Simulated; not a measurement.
# N2H4 (triplet): a spread of methods, bases and active spaces at distance N1–H4 along a hydrogen transfer = 0.942 Å

Aim: run N2H4 (triplet) at one geometry under a spread of methods, basis sets, frozen cores, active spaces and options, and see what each costs and gives.

Program: an electronic-structure code, Gaussian basis. Level of theory: the settings change from run to run. These are calculated values, not measurements.

### 1 The system

The geometry derives from fragments relaxed apart (PBE0/def2-TZVP) and kept rigid, so it is no stationary point. A hydrogen atom is moved between rigid fragments.

6 atoms, charge 0, spin multiplicity 3.

Atoms are counted from 1 here; the program's logs count them from 0.

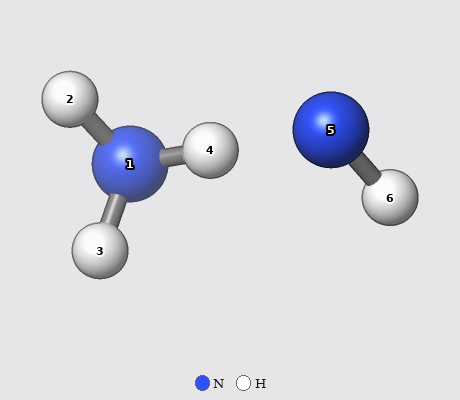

The geometry (nitrogen blue, hydrogen white); atoms are numbered from 1 in the order of the file.

### 2 HF/def2-mTZVP

File in.yaml:

```yaml
crystal:
  periodic: [false, false, false]
  atoms:
    - {symbol: N, position_ang: [-1.125161, 0.013798, -0.027687]}
    - {symbol: H, position_ang: [-1.422441, 0.981632, -0.027687]}
    - {symbol: H, position_ang: [-1.422440, -0.388500, 0.852572]}
    - {symbol: H, position_ang: [-0.183161, 0.013798, -0.027687]}
    - {symbol: N, position_ang: [1.234839, 0.013798, -0.027687]}
    - {symbol: H, position_ang: [1.503921, -0.990428, -0.027687]}
basis:
  gaussian: {orbitals: def2-mTZVP}
magnetization: {spin_polarized: false, initial_magnetization: 2}
hamiltonian: {xc: hf}
output: {orbitals: {seedname: orbitals}}
```

Run with:

```bash
dft run in.yaml --threads 1 --pin off --events-out ev --progress --plain --max-ram 2393MiB
```

Standard output:

```text
Functional definition: HF
  name "HF"
  cite "Fock, Z. Phys. 61, 126 (1930) doi:10.1007/BF01340294"
  parent pbe
  exchange = exact_x
  correlation = 0
552 factors; their error is unknown
mean field evaluation 1: about -3021.3510 eV, gradient 3.2e1 eV
mean field evaluation 2: about -3023.3840 eV, gradient 1.6e1 eV
mean field evaluation 4: about -3024.0173 eV, gradient 1.1e0 eV
mean field evaluation 8: about -3024.0605 eV, gradient 1.6e-1 eV
mean field -3024.06066454 eV, -111.1321796401 hartree, gradient 1.4e-5 eV, S^2 2.000000; 0 other end points of the search recorded, 0 dependent functions left out
reference -3024.06066454 eV, -111.1321796401 hartree; 10, 8 occupied and 40, 42 virtual orbitals, 552 factors
Total energy: -3024.06066454 eV, -111.1321796401 hartree
```

Run time: 0.12 s. Hardware: 1 thread of Intel Xeon 6975P-C, shared host.

### 3 NEVPT4(SD)(2,3)/STO-3G

Edit in.yaml of step 2 so:

```diff
@@ -10,5 +10,5 @@
 basis:
-  gaussian: {orbitals: def2-mTZVP}
+  gaussian: {orbitals: STO-3G, point_charges: [{charge: 0.50, position_ang: [5.091, 0.782, 0.336]}]}
 magnetization: {spin_polarized: false, initial_magnetization: 2}
-hamiltonian: {xc: hf}
-output: {orbitals: {seedname: orbitals}}
+correlation: {method: fic_nevpt4_sd, electrons: valence, active_space: {window: {electrons: 2, orbitals: 3}}}
+scf: {lower_state_search: off}
```

Launched as before.

Standard output, cut to the lines that bear on the results:

```text
Functional definition: HF
  name "HF"
  cite "Fock, Z. Phys. 61, 126 (1930) doi:10.1007/BF01340294"
  parent pbe
[...]
180 factors; integrals over basis functions are off by at most 4.0e-5 eV
[...]
mean field -2984.11140675 eV, -109.6640714947 hartree, gradient 2.7e-6 eV, S^2 2.000000; 0 other end points of the search recorded, 0 dependent functions left out
reference -2984.11140675 eV, -109.6640714947 hartree; 10, 8 occupied and 4, 6 virtual orbitals, 180 factors
state -2984.11140675 eV, -109.6640714947 hartree
state -2984.11140675 eV, -109.6640714947 hartree; corrected -2986.52753010 eV, -109.7528623902 hartree
WARN: 1 active orbitals are nearly empty or full. The corrections depend on them more than the energy does, and are more stable in an active space without them
Total energy: -2986.52753010 eV, -109.7528623902 hartree
Checks for a lower state left out: stability, starts, cluster_reference, orbital_swaps, neighbouring_geometries, increment
```

Run time: 0.15 s. Hardware: 1 thread of Intel Xeon 6975P-C, shared host.

From the report: 9 determinants; active occupations 1.00, 1.00, 0.00. The report marks this result as in doubt.

### 4 MP2 on UHF/cc-pVDZ

File in.yaml:

```yaml
crystal:
  periodic: [false, false, false]
  atoms:
    - {symbol: N, position_ang: [-1.125161, 0.013798, -0.027687]}
    - {symbol: H, position_ang: [-1.422441, 0.981632, -0.027687]}
    - {symbol: H, position_ang: [-1.422440, -0.388500, 0.852572]}
    - {symbol: H, position_ang: [-0.183161, 0.013798, -0.027687]}
    - {symbol: N, position_ang: [1.234839, 0.013798, -0.027687]}
    - {symbol: H, position_ang: [1.503921, -0.990428, -0.027687]}
basis:
  gaussian: {orbitals: cc-pVDZ}
magnetization: {spin_polarized: true, initial_magnetization: 2}
correlation: {method: mp2, electrons: outside_noble_gas}
output: {forces: true}
```

The command is unchanged.

Standard output, cut to the lines that bear on the results:

```text
Functional definition: HF
  name "HF"
  cite "Fock, Z. Phys. 61, 126 (1930) doi:10.1007/BF01340294"
  parent pbe
[...]
445 factors; integrals over basis functions are off by at most 1.4e-3 eV
[...]
mean field -3023.66658800 eV, -111.1176975942 hartree, gradient 2.7e-6 eV, S^2 2.016965; 0 other end points of the search recorded, 0 dependent functions left out
2 core orbitals not correlated: weight in the atoms' cores, before any rotation towards them, 1.000 or more for the frozen orbitals, at most 0.000 for the correlated occupied ones
reference -3023.66658800 eV, -111.1176975942 hartree; 8, 6 occupied and 38, 40 virtual orbitals, 445 factors
second order -8.13404197 eV of doubles, -0.00000000 eV of singles
[...]
Total energy: -3031.80062997 eV, -111.4166181232 hartree
Atom 0 at    -1.125161     0.013798    -0.027687 Å, force    -6.055810    -0.635428    -0.484361 eV/Å
Atom 1 at    -1.422441     0.981632    -0.027687 Å, force    -0.024241     0.326380     0.140294 eV/Å
Atom 2 at    -1.422440    -0.388500     0.852572 Å, force    -0.201224    -0.020520     0.355870 eV/Å
Atom 3 at    -0.183161     0.013798    -0.027687 Å, force     3.227507     0.344209     0.003271 eV/Å
Atom 4 at     1.234839     0.013798    -0.027687 Å, force     3.125781     0.241640    -0.025706 eV/Å
Atom 5 at     1.503921    -0.990428    -0.027687 Å, force    -0.072013    -0.256281     0.010633 eV/Å
Dipole moment:     0.223764    -0.134814     0.261085 e Å
```

It took 0.36 s on 1 thread of Intel Xeon 6975P-C, shared host.

From the report: ⟨S²⟩ of the determinant 2.017 (pure triplet: 2.00).

### 5 CISD/def2-SVP

Edit in.yaml of step 4 so:

```diff
@@ -10,5 +10,6 @@
 basis:
-  gaussian: {orbitals: cc-pVDZ}
-magnetization: {spin_polarized: true, initial_magnetization: 2}
-correlation: {method: mp2, electrons: outside_noble_gas}
+  gaussian: {orbitals: def2-SVP, fitting: {mean_field: def2-universal-jkfit}, point_charges: [{charge: -1.00, position_ang: [4.684, 0.680, -0.352]}]}
+magnetization: {spin_polarized: false, initial_magnetization: 2}
+correlation: {active_space: {ras: {orbitals: [6, 2, 38], electrons: 14, max_holes: 2, max_particles: 2}, fixed_orbitals: true}}
+accuracy: high
 output: {forces: true}
```

The command is unchanged.

Standard output, cut to the lines that bear on the results:

```text
Functional definition: HF
  name "HF"
  cite "Fock, Z. Phys. 61, 126 (1930) doi:10.1007/BF01340294"
  parent pbe
[...]
226 factors; integrals over basis functions are off by at most 2.1e-1 eV
[...]
mean field -3020.88740379 eV, -111.0155644582 hartree, gradient 5.2e-8 eV, S^2 2.000000; 0 other end points of the search recorded, 0 dependent functions left out
reference -3020.88740379 eV, -111.0155644582 hartree; 10, 8 occupied and 38, 40 virtual orbitals, 226 factors
state -3029.43592822 eV, -111.3297169368 hartree
[...]
Total energy: -3029.43592822 eV, -111.3297169368 hartree
Atom 0 at    -1.125161     0.013798    -0.027687 Å, force    -6.208966    -0.492201    -0.200044 eV/Å
Atom 1 at    -1.422441     0.981632    -0.027687 Å, force     0.064655     0.069640     0.109036 eV/Å
Atom 2 at    -1.422440    -0.388500     0.852572 Å, force    -0.127588     0.080302     0.136581 eV/Å
Atom 3 at    -0.183161     0.013798    -0.027687 Å, force     2.825777     0.412626    -0.017854 eV/Å
Atom 4 at     1.234839     0.013798    -0.027687 Å, force     3.269399    -0.102812    -0.007571 eV/Å
Atom 5 at     1.503921    -0.990428    -0.027687 Å, force     0.231415     0.139898    -0.040933 eV/Å
Dipole moment:     0.388547    -0.125587     0.257774 e Å
```

Wall time 9 s (1 thread of Intel Xeon 6975P-C, shared host); peak memory 0.3 GiB.

From the report: 449,452 determinants.

### 6 The runs in one table

Where basis and cores are those of an earlier UCCSDT(Q)/cc-pVDZ run (-3032.9531 eV), and the state is the same kind, the miss against it is given. † marks a result that the program doubts.

```
                                           level         correlated  functions  energy (eV)  from UCCSDT(Q) (meV)    time
                                   HF/def2-mTZVP                            50   -3024.0607                        0.12 s
NEVPT4(SD)(2,3)/STO-3G (beside a point charge) †            valence         14   -2986.5275                        0.15 s
                              MP2 on UHF/cc-pVDZ  outside noble gas         48   -3031.8006                1152.5  0.36 s
           CISD/def2-SVP (beside a point charge)  outside noble gas         48   -3029.4359                           9 s
```

### 7 Results

| quantity | value |
| --- | --- |
| runs | 4 |
| quickest | HF/def2-mTZVP, 0.12 s |
| slowest | CISD/def2-SVP (beside a point charge), 9 s |
| nearest to UCCSDT(Q) | MP2 on UHF/cc-pVDZ (+1152.5 meV) |

Total energies in different bases or with other cores can't be set against each other. CISD/def2-SVP (beside a point charge) took 75 times as long as HF/def2-mTZVP.
